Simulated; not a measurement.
# TlFeSe₂: which moments are parallel?

TlFeSe₂, monoclinic, space group C2/m (No. 12). Collinear spins, PBE+U. Red arrows stand for moments up, blue ones for moments down; the arrows' direction in space is only a way to draw them. Other atoms are drawn small. Thin lines mark a cell that repeats in the calculation.

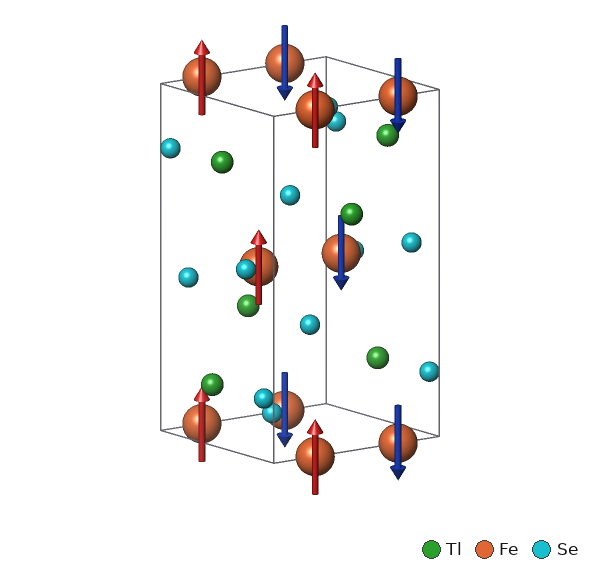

The Fe atoms carry 3.32 μB each, as the program attributes them to the atoms. Counted once each, as many moments point up as down, so the order is antiferromagnetic; the picture shows some atoms more than once. Seen from any one Fe atom, both Fe at 2.74 Å are antiparallel; both Fe at 5.49 Å are parallel; both Fe at 5.99 Å are parallel. Whether this order is the lowest in energy takes runs of other orders to tell.

Run time: 79 s on 4 threads of Arm Neoverse V2, shared host (SCF, PBE+U, spin-polarised, TlFeSe2, 16 atoms, k-mesh 3×6×6, cutoff 420 eV).
